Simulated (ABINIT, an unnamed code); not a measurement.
# How the form of the self-energy moves the gap of GeS (Pnma)

Wanted: the gap of GeS (Pnma) under several approximations, with cost.

Program: ABINIT 10.8.3. Level of theory: PBE and many-body steps on it, plane waves. Results are calculated unless marked as measured.

**What was measured.**

- Gap 1.78 eV: optical gap: neutral exciton X, direct transition at Gamma, polarized along armchair; exciton binding not added; photoluminescence and reflectance contrast; 5 K; bulk crystal (“Anisotropic Optical and Vibrational Properties of GeS”, 2021, pmc:8624986).

- Gap 1.778 eV: optical gap: free neutral exciton (X) energy extrapolated to 0 K, armchair polarized, from PL; temperature-dependent photoluminescence, O'Donnell fit; 0 K; bulk crystal (about 50 nm thick flake encapsulated in h-BN) (“Optical properties of orthorhombic germanium sulfide: Unveiling the Anisotropic Nature of Wannier Exciton”, 2023, arxiv:2305.00174).

### Step 1. Set-up

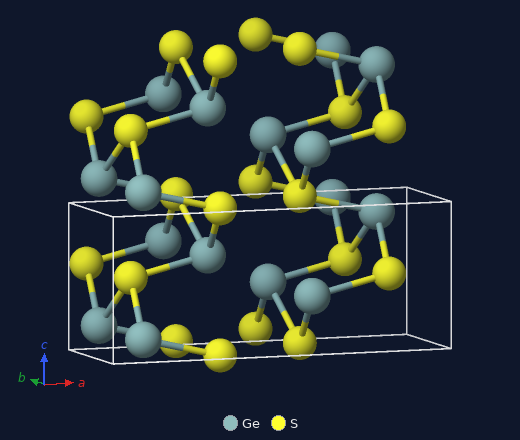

The starting structure, seen slightly off an axis (germanium teal, sulfur yellow). 1×2×2 cells are drawn. Some periodic images of atoms are drawn too.

Coordinates:

```cif
data_structure
_symmetry_space_group_name_H-M 'Pnma'
_symmetry_Int_Tables_number 62
_cell_length_a 10.4810
_cell_length_b 3.6460
_cell_length_c 4.2990
_cell_angle_alpha 90.000
_cell_angle_beta 90.000
_cell_angle_gamma 90.000
_cell_volume 164.28
loop_
_atom_site_label
_atom_site_type_symbol
_atom_site_symmetry_multiplicity
_atom_site_Wyckoff_symbol
_atom_site_fract_x
_atom_site_fract_y
_atom_site_fract_z
_atom_site_occupancy
Ge1 Ge 4 c 0.12210 0.25000 0.12770 1
S1 S 4 c 0.84950 0.25000 0.50230 1
```

The cell and positions come from the Crystallography Open Database and are kept as given unless a step says otherwise.

### Step 2. Empty states on the mesh, 1×4×4 mesh, 430 bands

This step: ABINIT 10.8.3; DFT, PBE, plane waves, norm-conserving pseudopotentials.

The sums over transitions need many empty states on a uniform mesh; this step solves for them.

run.abi reads:

```
acell 3*1.0 Angstrom
rprim 
  10.481000000000 0.000000000000 0.000000000000
  0.000000000000 3.646000000000 0.000000000000
  0.000000000000 0.000000000000 4.299000000000
ntypat 2
znucl 32 16
natom 8
typat 1 1 1 1 2 2 2 2
xred 
  0.122100000000 0.250000000000 0.127700000000
  0.377900000000 0.750000000000 0.627700000000
  0.622100000000 0.250000000000 0.372300000000
  0.877900000000 0.750000000000 0.872300000000
  0.849500000000 0.250000000000 0.502300000000
  0.650500000000 0.750000000000 0.002300000000
  0.349500000000 0.250000000000 0.997700000000
  0.150500000000 0.750000000000 0.497700000000
pp_dirpath "pseudos"
pseudos "Ge.upf, S.upf"
ecut 56
ngkpt 1 4 4
nshiftk 1
shiftk 0 0 0
kptopt 1
chksymbreak 0
iscf -2
irdden 1
istwfk *1
nband 430
nbdbuf 38
tolwfr 1e-09
nstep 60
prtvol 0
indata_prefix "in"
outdata_prefix "out"
tmpdata_prefix "tmp"
```

The run is started by

```bash
$ OMP_NUM_THREADS=1 mpirun -n 9 abinit run.abi > log
```

Numbers of over 12 decimals in the logs are rounded to 6 here.

Output:

```text
.Version 10.8.3 of ABINIT. v10.8.2 released Aug 2026.

 Symmetries : space group Pn m a (# 62); Bravais oP (primitive ortho.)
[... echo of the input left out ...]
== DATASET  1 ==================================================================
-   mpi_nproc: 9, omp_nthreads: 1 (-1 if OMP is not activated)

--- !DatasetInfo
iteration_state: {dtset: 1, }
dimensions: {natom: 8, nkpt: 9, mband: 430, nsppol: 1, nspinor: 1, nspden: 1, mpw: 22228, }
cutoff_energies: {ecut:  56.0, pawecutdg:  -1.0, }
[...]
3.39508    3.39909    3.40258    3.40273    3.40699    3.40877    3.41782    3.43397
   3.43446    3.44963    3.45008    3.45405    3.45805    3.46282    3.46952    3.47188
   3.47604    3.51023    3.53514    3.53822    3.53894    3.54219
 prteigrs : prtvol=0 or 1, do not print more k-points.

== END DATASET(S) ==============================================================
================================================================================

 -outvars: echo values of variables after computation  --------
            nband         430
             nkpt           9
          spgroup          62
 [... the other variables as echoed above ...]

 Calculation completed.
```

Wall time 13 min (9 MPI ranks of Arm Neoverse V1, shared host); peak memory 2.6 GiB; 2 h of CPU time.

This step gave:

```yaml
gap: 1.131 eV
k_of_the_valence_top: 0, 0, 0
k_of_the_conduction_bottom: 0, 0, 0
least_direct_gap: 1.131 eV
k_points_computed: 9
lowest_point_of_the_top_converged_band_above_the_valence_top: 83.2924 eV
```

On this mesh the gap is 1.131 eV.

The density comes from a self-consistent run that is not shown.

### Step 3. Screening, 1×4×4 mesh, 193 bands, screening to 141.5 eV

The RPA dielectric matrix is built and inverted for each q.

This step: RPA screening on PBE, plane waves, norm-conserving pseudopotentials.

run.abi: that of step 2 with these lines changed.

```diff
@@ -26,10 +26,11 @@
 chksymbreak 0
-iscf -2
-irdden 1
 istwfk *1
-nband 430
-nbdbuf 38
-tolwfr 1e-09
-nstep 60
-prtvol 0
+occopt 1
+irdwfk 1
+optdriver 3
+nband 193
+ecuteps 5.2
+inclvkb 2
+awtr 1
+symchi 1
 indata_prefix "in"
```

The run is started by

```bash
$ OMP_NUM_THREADS=1 mpirun -n 16 abinit run.abi > log
```

Output:

```text
.Version 10.8.3 of ABINIT. v10.8.2 released Aug 2026.

 Symmetries : space group Pn m a (# 62); Bravais oP (primitive ortho.)
[... echo of the input left out ...]
== DATASET  1 ==================================================================
-   mpi_nproc: 16, omp_nthreads: 1 (-1 if OMP is not activated)

--- !DatasetInfo
iteration_state: {dtset: 1, }
dimensions: {natom: 8, nkpt: 9, mband: 193, nsppol: 1, nspinor: 1, nspden: 1, mpw: 22228, }
cutoff_energies: {ecut:  56.0, pawecutdg:  -1.0, }
electrons: {nelect:   1.12000000E+02, charge:   0.00000000E+00, occopt:   1.00000000E+00, tsmear:   1.00000000E-02, }

 SCREENING: Calculation of the susceptibility and dielectric matrices

 Based on a program developped by R.W. Godby, V. Olevano, G. Onida, and L. Reining.
 Incorporated in ABINIT by V. Olevano, G.-M. Rignanese, and M. Torrent.
.Using double precision arithmetic ; gwpc =  8

[... cell and pseudopotentials left out ...]
--------------------------------------------------------------------------------

 ==== K-mesh for the wavefunctions ====
 Number of points in the irreducible wedge :     9
[... list of points left out ...]
 Together with  8 symmetry operations and time-reversal symmetry
 yields    16 points in the full Brillouin Zone.

 ==== Q-mesh for the screening function ====
 Number of points in the irreducible wedge :     9
[... list of points left out ...]
 Together with  8 symmetry operations and time-reversal symmetry
 yields    16 points in the full Brillouin Zone.

 setmesh: FFT mesh size selected  =    90x   32x   36
          total number of points  =       103680

 vcoul_init : cutoff-mode = AUXILIARY_FUNCTION
 q-points for optical limit:   1
     1)      0.000010    0.000020    0.000030

- screening: taking advantage of time-reversal symmetry
- Maximum band index for partially occupied states nbvw = 56
- Remaining bands to be divided among processors   nbcw = 137
- Number of bands treated by each node ~8

 Number of electrons calculated from density =  112.0000; Expected =  112.0000
 average of density, n =  0.101026
 r_s =    1.3320
 omega_plasma =   30.6601 [eV]

 calculating chi0 at frequencies [eV] :
  1    0.000000E+00    0.000000E+00
  2    0.000000E+00    3.066005E+01

--------------------------------------------------------------------------------
  q-point number  1        q = ( 0.000000, 0.000000, 0.000000) [r.l.u.]
--------------------------------------------------------------------------------
[... chi0 elements left out ...]
 For q-point:  0.000010 0.000020 0.000030
  dielectric constant =  11.8234
  dielectric constant without local fields =  13.6745

  Average fulfillment of the sum rule on Im[epsilon] for q-point    1 :     33.95  [%]
[... wings left out ...]
  q-point number  2        q = ( 0.000000, 0.250000, 0.000000) [r.l.u.]
--------------------------------------------------------------------------------
[... chi0 elements left out ...]
  Average fulfillment of the sum rule on Im[epsilon] for q-point    2 :     35.22  [%]

 [... 7 further q-points ...]
```

It took 5.2 min on 16 MPI ranks; peak memory 21 GiB; 83 min of CPU time.

Numbers from this step:

* ε∞ with local fields, on this mesh, along the program's q direction: 11.82
* the same without local fields: 13.67
* plasma frequency: 30.66 eV
* plane waves in the screening matrix: 635

Local fields lower ε∞ by 14 %. On a Γ-centred mesh this coarse the value itself is usually too large, while a short band sum pulls it down.

### Step 4. G0W0, Godby-Needs plasmon pole

The self-energy is evaluated for the states that the input lists, and the levels follow from it, in one-shot runs by the linearised quasiparticle equation.

This step: G0W0 on PBE, plane waves, norm-conserving pseudopotentials.

run.abi: that of step 3 with these lines changed.

```diff
@@ -29,8 +29,15 @@
 irdwfk 1
-optdriver 3
+optdriver 4
 nband 193
+gwcalctyp 0
+ecutsigx 56
+symsigma 1
+nkptgw 1
+kptgw 
+  0.0000000000 0.0000000000 0.0000000000
+bdgw 
+  55 58
 ecuteps 5.2
-inclvkb 2
-awtr 1
-symchi 1
+irdscr 1
+ppmodel 1
 indata_prefix "in"
```

Output:

```text
.Version 10.8.3 of ABINIT. v10.8.2 released Aug 2026.

 Symmetries : space group Pn m a (# 62); Bravais oP (primitive ortho.)
[... echo of the input left out ...]
== DATASET  1 ==================================================================
-   mpi_nproc: 16, omp_nthreads: 1 (-1 if OMP is not activated)

--- !DatasetInfo
iteration_state: {dtset: 1, }
dimensions: {natom: 8, nkpt: 9, mband: 193, nsppol: 1, nspinor: 1, nspden: 1, mpw: 22228, }
cutoff_energies: {ecut:  56.0, pawecutdg:  -1.0, }
electrons: {nelect:   1.12000000E+02, charge:   0.00000000E+00, occopt:   1.00000000E+00, tsmear:   1.00000000E-02, }

 SIGMA: Calculation of the GW corrections

 Based on a program developped by R.W. Godby, V. Olevano, G. Onida, and L. Reining.
 Incorporated in ABINIT by V. Olevano, G.-M. Rignanese, and M. Torrent.
.Using double precision arithmetic ; gwpc =  8

[... cell and pseudopotentials left out ...]
--------------------------------------------------------------------------------

 ==== K-mesh for the wavefunctions ====
 Number of points in the irreducible wedge :     9
[... list of points left out ...]
 Together with  8 symmetry operations and time-reversal symmetry
 yields    16 points in the full Brillouin Zone.

 ==== Q-mesh for screening function ====
 Number of points in the irreducible wedge :     9
[... list of points left out ...]
 Together with  8 symmetry operations and time-reversal symmetry
 yields    16 points in the full Brillouin Zone.

 vcoul_init : cutoff-mode = AUXILIARY_FUNCTION
 q-points for optical limit:   1
     1)      0.000010    0.000020    0.000030
 setmesh: FFT mesh size selected  =   144x   50x   60
          total number of points  =       432000

 Number of electrons calculated from density =  112.0000; Expected =  112.0000
 average of density, n =  0.101026
 r_s =    1.3320
 omega_plasma =   30.6601 [eV]

 === KS Band Gaps ===
  >>>> For spin  1
   Minimum direct gap =   1.1306 [eV], located at k-point      :   0.0000  0.0000  0.0000
   Fundamental gap    =   1.1306 [eV], Top of valence bands at :   0.0000  0.0000  0.0000
                                       Bottom of conduction at :   0.0000  0.0000  0.0000
 SIGMA fundamental parameters:
 PLASMON POLE MODEL  1
 number of plane-waves for SigmaX                22179
 number of plane-waves for SigmaC and W            635
 number of plane-waves for wavefunctions         22179
 number of bands                                   193
 number of independent spin polarizations            1
 number of spinorial components                      1
 number of k-points in IBZ                           9
 number of q-points in IBZ                           9
 number of symmetry operations                       8
 number of k-points in BZ                           16
 number of q-points in BZ                           16
 number of frequencies for dSigma/dE                 9
 frequency step for dSigma/dE [eV]                0.25
 number of omega for Sigma on real axis              0
 max omega for Sigma on real axis  [eV]           0.00
 zcut for avoiding poles [eV]                     0.10

 EPSILON^-1 parameters (SCR file):
 dimension of the eps^-1 matrix on file            635
 dimension of the eps^-1 matrix used               635
 number of plane-waves for wavefunctions         22179
 number of bands                                   193
 number of q-points in IBZ                           9
 number of frequencies                               2
 number of real frequencies                          1
 number of imag frequencies                          1

 matrix elements of self-energy operator (all in [eV])

 Perturbative Calculation

--- !SelfEnergy_ee
iteration_state: {dtset: 1, }
kpoint     : [   0.000,    0.000,    0.000, ]
spin       : 1
KS_gap     :    1.131
QP_gap     :    1.691
Delta_QP_KS:    0.560
data: !SigmaeeData |
     Band     E0 <VxcDFT>   SigX SigC(E0)      Z dSigC/dE  Sig(E)    E-E0       E
       55   4.583 -12.823 -15.086   1.950   0.774  -0.292 -13.065  -0.242   4.341
       56   5.423 -13.494 -15.302   1.641   0.775  -0.290 -13.624  -0.130   5.293
       57   6.554 -11.378  -7.293  -3.543   0.794  -0.259 -10.948   0.430   6.984
       58   8.008 -11.105  -6.965  -3.637   0.795  -0.258 -10.705   0.400   8.408

== END DATASET(S) ==============================================================
================================================================================

 -outvars: echo values of variables after computation  --------
           etotal      0.0000000000E+00
            nband         193
             nkpt           9
          spgroup          62
 [... the other variables as echoed above ...]

 Calculation completed.
```

Elapsed: 18 s, on 16 MPI ranks; peak memory 8.6 GiB.

This step gave:

- G0W0 gap on the points computed: 1.691 eV
- starting gap on the mesh: 1.131 eV
- k of the valence top: 0, 0, 0
- k of the conduction bottom: 0, 0, 0
- Z at the valence top: 0.775
- Z at the conduction bottom: 0.794
- least direct G0W0 gap on the computed points: 1.691 eV

The gap on the mesh goes from 1.13 eV to 1.69 eV, a correction of +0.56 eV.

### Step 5. G0W0, Hybertsen-Louie plasmon pole

run.abi: that of step 4 with these lines changed.

```diff
@@ -41,3 +41,3 @@
 irdscr 1
-ppmodel 1
+ppmodel 2
 indata_prefix "in"
```

Output:

```text
.Version 10.8.3 of ABINIT. v10.8.2 released Aug 2026.

 Symmetries : space group Pn m a (# 62); Bravais oP (primitive ortho.)
[... echo of the input left out ...]
== DATASET  1 ==================================================================
-   mpi_nproc: 16, omp_nthreads: 1 (-1 if OMP is not activated)

--- !DatasetInfo
iteration_state: {dtset: 1, }
dimensions: {natom: 8, nkpt: 9, mband: 193, nsppol: 1, nspinor: 1, nspden: 1, mpw: 22228, }
cutoff_energies: {ecut:  56.0, pawecutdg:  -1.0, }
electrons: {nelect:   1.12000000E+02, charge:   0.00000000E+00, occopt:   1.00000000E+00, tsmear:   1.00000000E-02, }

 SIGMA: Calculation of the GW corrections

 Based on a program developped by R.W. Godby, V. Olevano, G. Onida, and L. Reining.
 Incorporated in ABINIT by V. Olevano, G.-M. Rignanese, and M. Torrent.
.Using double precision arithmetic ; gwpc =  8

[... cell and pseudopotentials left out ...]
--------------------------------------------------------------------------------

 ==== K-mesh for the wavefunctions ====
 Number of points in the irreducible wedge :     9
[... list of points left out ...]
 Together with  8 symmetry operations and time-reversal symmetry
 yields    16 points in the full Brillouin Zone.

 ==== Q-mesh for screening function ====
 Number of points in the irreducible wedge :     9
[... list of points left out ...]
 Together with  8 symmetry operations and time-reversal symmetry
 yields    16 points in the full Brillouin Zone.

 vcoul_init : cutoff-mode = AUXILIARY_FUNCTION
 q-points for optical limit:   1
     1)      0.000010    0.000020    0.000030
 setmesh: FFT mesh size selected  =   144x   50x   60
          total number of points  =       432000

 Number of electrons calculated from density =  112.0000; Expected =  112.0000
[...]
number of k-points in IBZ                           9
 number of q-points in IBZ                           9
 number of symmetry operations                       8
 number of k-points in BZ                           16
 number of q-points in BZ                           16
 number of frequencies for dSigma/dE                 9
 frequency step for dSigma/dE [eV]                0.25
 number of omega for Sigma on real axis              0
 max omega for Sigma on real axis  [eV]           0.00
 zcut for avoiding poles [eV]                     0.10

 EPSILON^-1 parameters (SCR file):
 dimension of the eps^-1 matrix on file            635
 dimension of the eps^-1 matrix used               635
 number of plane-waves for wavefunctions         22179
 number of bands                                   193
 number of q-points in IBZ                           9
 number of frequencies                               2
 number of real frequencies                          1
 number of imag frequencies                          1

 matrix elements of self-energy operator (all in [eV])

 Perturbative Calculation

--- !SelfEnergy_ee
iteration_state: {dtset: 1, }
kpoint     : [   0.000,    0.000,    0.000, ]
spin       : 1
KS_gap     :    1.131
QP_gap     :    1.671
Delta_QP_KS:    0.541
data: !SigmaeeData |
     Band     E0 <VxcDFT>   SigX SigC(E0)      Z dSigC/dE  Sig(E)    E-E0       E
       55   4.583 -12.823 -15.086   1.558   0.853  -0.172 -13.424  -0.601   3.982
       56   5.423 -13.494 -15.302   1.282   0.854  -0.171 -13.944  -0.450   4.973
       57   6.554 -11.378  -7.293  -3.980   0.862  -0.161 -11.287   0.091   6.645
       58   8.008 -11.105  -6.965  -3.969   0.864  -0.158 -10.958   0.148   8.156

== END DATASET(S) ==============================================================
================================================================================

 -outvars: echo values of variables after computation  --------
           etotal      0.0000000000E+00
            nband         193
             nkpt           9
          spgroup          62
 [... the other variables as echoed above ...]

 Calculation completed.
```

Elapsed: 18 s, on 16 MPI ranks; peak memory 7.8 GiB; 4.7 min of CPU time.

Numbers from this step:

```
G0W0 gap on the points computed              : 1.672 eV
starting gap on the mesh                     : 1.131 eV
k of the valence top                         : 0, 0, 0
k of the conduction bottom                   : 0, 0, 0
Z at the valence top                         : 0.854
Z at the conduction bottom                   : 0.862
least direct G0W0 gap on the computed points : 1.672 eV
```

Against G0W0 in ABINIT (1×4×4 mesh, 193 bands, screening to 141.5 eV, Godby-Needs plasmon pole), the gap moves by −0.019 eV.

(Part 1 of 2 ends here.)

[Paths, hosts, dates, memory and timing lines, banners, echoed tables and standing remarks are left out of the program output.]

[Logs are printed without paths, hosts, clocks, repeated set-up lines and the standing remarks that a program may print on its own settings, such as how far it seeks lower states.]

[Runs of the session that timed out or met a known fault of the program may be left out.]

[Hosts, paths, dates, database ids (printed as entryN), source tags and the programs' standing remarks are cut or masked in the printed files.]

[G0W0 gaps are taken among the corrected bands and points alone; a level outside them can change the order at an edge.]

[Where the unnamed code stands beside ABINIT at settings called matched, ABINIT's density can come from a denser mesh and the files from another edition; pairs whose starting gaps differed by over 0.03 eV were left out, so agreement reads better than it is.]
